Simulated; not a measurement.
**Single-point calculation, with input and output: Ge (charge +0.2)**

The run: single-point calculation of Ge (Fd-3m, 2 atoms in the cell, total charge +0.2). Method and program: DFT PBEsol, scalar-relativistic, plane waves, PAW, no spin polarisation.

The structure derives from an entry of the Crystallography Open Database. Figures and captions count atoms from 1; the log counts them from 0 in places.

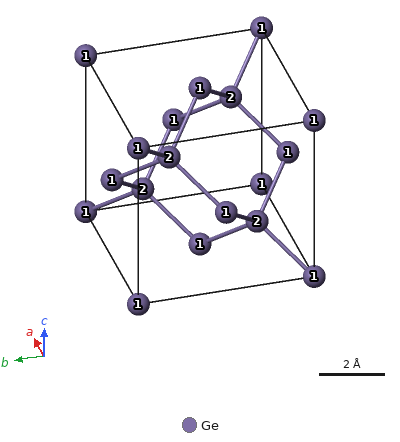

The structure as given in the input (ball-and-stick view of the cell 4 times as large as that of the calculation, set on its symmetry axes, seen at an oblique angle; atoms are numbered from 1 in the order of the input). Near neighbours in the crystal (not all of them lie inside the picture): Ge has 4 Ge at 2.45 Å.

## The input
```yaml
crystal:
  lattice:
    - [0.0, 2.82891, 2.82891]
    - [2.82891, 0.0, 2.82891]
    - [2.82891, 2.82891, 0.0]
  atoms:
    - { symbol: Ge, position: [0.0, 0.0, 0.0] }
    - { symbol: Ge, position: [0.25, 0.25, 0.25] }
total_charge: 0.2
basis:
  ecutwfc: 420
  fft_grid_basis: typed
kpoints:
  mp_grid: { grid: [10, 10, 10] }
hamiltonian:
  xc: pbesol
scf:
  occupations: { method: gaussian, width: 0.05 }
output:
  forces: true
  stress: true
  eigenvalues: true
  bader: true
  write_density: true
  volumetric_format: npy
```

Run on 2 threads of AMD EPYC (Zen 3), 32 GiB of memory available, shared host.

Command:
```bash
dft run input.yaml --threads 2 --pin off --max-ram 4096MiB --backend cpu --events-out ev --progress --plain --runs-dir out
```

## The program's output
```
Engine: dft, x86_64-unknown-linux-gnu
Pseudopotentials: kind: paw
Pseudopotential: Ge, paw, valence charge 14, recommended cutoff 420 eV (normal), Ge.paw
Functional definition: PBEsol
  exchange = pbesol_x
  correlation = pbesol_c
Crystal: 2 atoms, lattice volume = 45.278 Å³
Basis set: ecut = 420 eV, 893 PW (Γ), exchange–correlation on 54×54×54 points (8 copies of the dense FFT grid, shifted against one another)
Bands: 18, of which v1, the nominal top of the filled ones, is band 14 counted from 1 (13 counted from 0)
Symmetry: 48 space group operations
Space group: Fd-3m (ITA 227), of the structure as read, at distance tolerance 3.6e-5 Å
k-points: 47 of 1000
Non-local potential: Ge, projectors of the file, l = 0: 2, l = 1: 2, l = 2: 3, l = 3: 1
PAW form: soft (Blöchl's): semilocal exchange-correlation on the pseudo side does not see the compensation charge
PAW frozen core: Ge, regenerated for the run's functional, and the local potential with it (the file was generated under x = pbe(κ = 0.804, μ = 0.2195149727645171), c = pbe(β = 0.06672455060314922))
PAW one-centre angular grid: Ge, 590 points (default); XC on 64 Gauss nodes
Initial density: superposition of atomic densities (neutral atoms scaled as one to the charged cell's electrons: chi_scale 0, normalization atom), corrected by the library's trained network
Initial wavefunctions: pseudopotential atomic-orbital guess
Functional: x = pbesol(κ = 0.804, μ = 0.12345679012345678), c = pbesol(β = 0.046)
SCF iter   1: F=—  HF=-8508.656942 eV  |F-HF|=—  |Δ(HF+E_count)|=         —  Δρ=2.62e-2  dr2=1.84e-1  ethr=1.77e-3  ⟨swp⟩=6.0  Hψ=4048  notcnv=0
preconditioner: auto → LDOS  [insulator: Δε(μ)=0.059 eV  Ē_g=24.394 eV  σ=0.050 eV  W_gap=0.59  n_scr=14 (ndim 8)  ℏωp=29.1 eV  f_vac=0.080  D(μ)=0.98/eV (n_scr^D=8)  ε∞_Penn≈2.4  β→1.0]
SCF iter   2: F=—  HF=-8508.614223 eV  |F-HF|=—  |Δ(HF+E_count)|=   4.27e-2  Δρ=1.40e-2  dr2=4.82e-2  ethr=6.62e-4  ⟨swp⟩=2.1  Hψ=2063  notcnv=0  defer=9
preconditioner: auto → none  [insulator: Δε(μ)=0.066 eV  Ē_g=23.101 eV  σ=0.050 eV  W_gap=0.65  n_scr=14 (ndim 8)  ℏωp=29.1 eV  f_vac=0.078  D(μ)=0.91/eV (n_scr^D=0)  ε∞_Penn≈2.6  β→0.5]
SCF iter   3: F=—  HF=-8508.562066 eV  |F-HF|=—  |Δ(HF+E_count)|=   5.22e-2  Δρ=2.60e-3  dr2=1.80e-3  ethr=1.73e-4  ⟨swp⟩=2.1  Hψ=1677  notcnv=0  defer=9
SCF iter   4: F=—  HF=-8508.562070 eV  |F-HF|=—  |Δ(HF+E_count)|=   3.87e-6  Δρ=2.50e-4  dr2=1.63e-5  ethr=6.46e-6  ⟨swp⟩=2.0  Hψ=1467  notcnv=0  defer=9
SCF iter   5: F=—  HF=-8508.562257 eV  |F-HF|=—  |Δ(HF+E_count)|=   1.88e-4  Δρ=6.37e-5  dr2=8.10e-7  ethr=5.88e-8  ⟨swp⟩=2.0  Hψ=1484  notcnv=0  defer=9
SCF iter   6: F=-8508.562254 eV  HF=-8508.562254 eV  |F-HF|=4.97e-8  |Δ(HF+E_count)|=   3.58e-6  Δρ=1.23e-5  dr2=2.77e-8  ethr=3.60e-10  ⟨swp⟩=5.4  Hψ=3821  notcnv=0
SCF 1 converged in 6 iterations: F = -8508.562254 eV  dr2 = 2.77e-8
  greatest PAW one-centre occupation: 0.998 electrons in one spin orbital (limit 2), on the Ge atom at site 1 (counted from 0), in its partial waves of l = 2
```

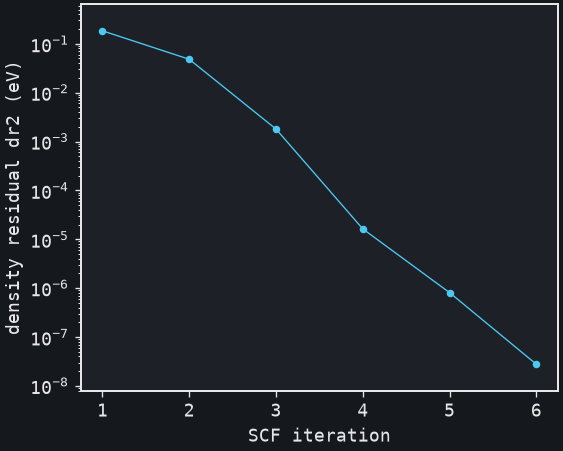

Convergence of the self-consistent field: density residual dr2 against the SCF iteration. The residual falls at every step.

```
SCF converged after 6 iterations
Free energy (F): -8508.562254 eV
Harris-Foulkes:  -8508.562254 eV  (|F-HF|=4.97e-8)
Internal energy: -8508.561099 eV  (E = F + TS)
E sigma→0 (E₀):  -8508.561676 eV
Entropy (-TS):   -0.001155 eV (-0.577 meV/atom)
Fermi energy:    7.395889 eV
--- Per-component energies (eV) ---
  E_band       = -306.057918
  E_kinetic    = 220.567576
  E_local      = -4941.697572  (includes V_loc(G=0)·N_el)
  E_nonlocal   = 839.403754
  E_hartree    = 2164.237724
  E_xc         = -147.961870
  E_vxc        = -126.889932  (∫ρ·V_xc dr)
  E_paw        = -3957.812578  (= ΣΔE_a)
  E_vpaw       = -625.907039  (= ΣTr[D̂ρ^β])
  E_aug_tail   = 0.000703  (compensation charges beyond the density's cutoff)
  E_ewald      = -2687.134708
  E_core_change = 1.835872  (= ΣΔE_core)
  E_smearing   = -0.001155  (= −TS)
  E_closure    = 0.000000  (closes the sum)
  E_deformation_potential = 2.830767  (in the stress; not in F)
  Σ components = -8508.562254   (vs F -8508.562254, Δ=0.00e0)
--- Forces (eV/Å), atoms counted from 1 ---
  atom   1  Ge    -0.00000000     0.00000000     0.00000000
  atom   2  Ge     0.00000000     0.00000000     0.00000000
  max |Σ_I F_I| component: 2.78e-17 eV/Å
--- Stress (GPa, compression-positive) ---
        1.700746      -0.000000      -0.000000
       -0.000000       1.700746      -0.000000
       -0.000000      -0.000000       1.700746
  P = ⅓ Tr σ = 1.7007 GPa (17.007 kbar)
--- Band table (eV; the first three rows and the last of 47) ---
  k-point 0: bands = ["-16.4703", "-16.4703", "-16.4703", "-16.4327", "-16.4327", "-16.2226", "-16.2226", "-16.2226", "-16.2093", "-16.2093", "-4.3594", "8.3802", "8.4167", "8.4167", "8.4167", "10.9968", "10.9968", "10.9968"]
  k-point 1: bands = ["-16.4760", "-16.4760", "-16.4687", "-16.4249", "-16.4249", "-16.2314", "-16.2314", "-16.2245", "-16.2017", "-16.2017", "-4.2375", "6.5327", "8.1894", "8.1894", "9.4121", "11.3018", "11.3018", "11.5591"]
  k-point 2: bands = ["-16.4848", "-16.4848", "-16.4643", "-16.4108", "-16.4108", "-16.2433", "-16.2433", "-16.2297", "-16.1925", "-16.1925", "-3.8787", "4.6014", "7.7517", "7.7517", "9.2482", "11.8629", "11.8629", "13.1292"]
  k-point 46: bands = ["-16.5167", "-16.5167", "-16.3807", "-16.3807", "-16.3241", "-16.3241", "-16.2912", "-16.2912", "-16.1572", "-16.1572", "-0.3940", "-0.3940", "4.6010", "4.6010", "11.8020", "11.8020", "14.1647", "14.1647"]
--- Bader charges: 2 sites ---
  site symbol  charge [e]  shift [e]
     0     Ge      0.1000     0.0000
     1     Ge      0.1000     0.0000
  estimated error of the sums over rays = 6.6e-5 e
```

## Key numbers

| quantity | value |
| --- | --- |
| outcome | converged |
| space group (tolerance 0.01 Å) | Fd-3m (227) |
| electrons treated | 27.800 |
| free energy | −8508.5623 eV |
| Fermi energy | 7.396 eV |
| gap on the k-point mesh | none (metallic) |
| pressure | 1.70 GPa |
| largest force (length of the vector) | under 0.001 eV/Å |
| wall time | 11 s (CPU time 22 s) |
| peak memory | 0.38 GiB |
